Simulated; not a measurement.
# The crystal structure of Ba₃Si₄

Ba₃Si₄, tetragonal, space group P4₂/mnm (No. 136); a = 8.582 Å and c = 11.911 Å. The picture shows the structure after relaxing cell and atoms with r²SCAN.

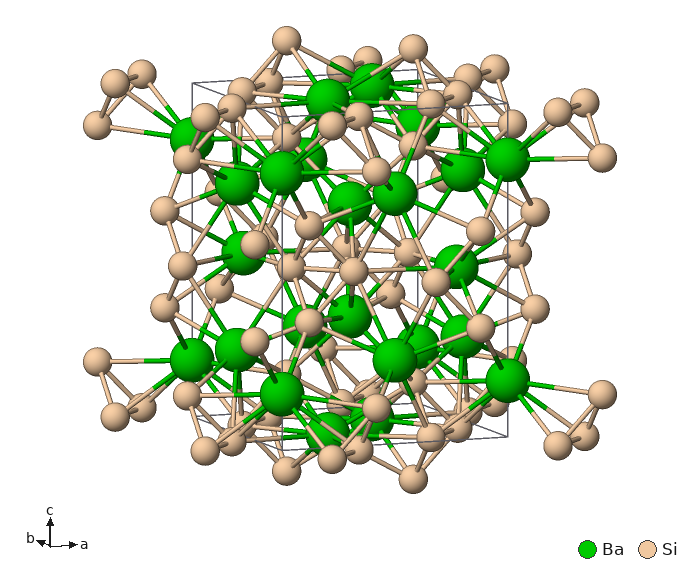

Thin lines mark the conventional cell. Atoms beyond the cell are drawn where they complete the neighbours of those inside.

Around each Ba lie eight Si, 3.29–3.78 Å away. Taken together, the bonds run through the whole crystal in three dimensions.

The conventional cell holds 4 formula units in 877.3 Å³, which makes a density of 3.97 g/cm³. The run says nothing on whether this crystal structure is the stable one.

Measured cost: 7.5 min on 4 threads of Arm Neoverse N1, shared host (cell relaxation, r2SCAN, Ba3Si4, 28 atoms, k-mesh 5×5×4, cutoff 500 eV).
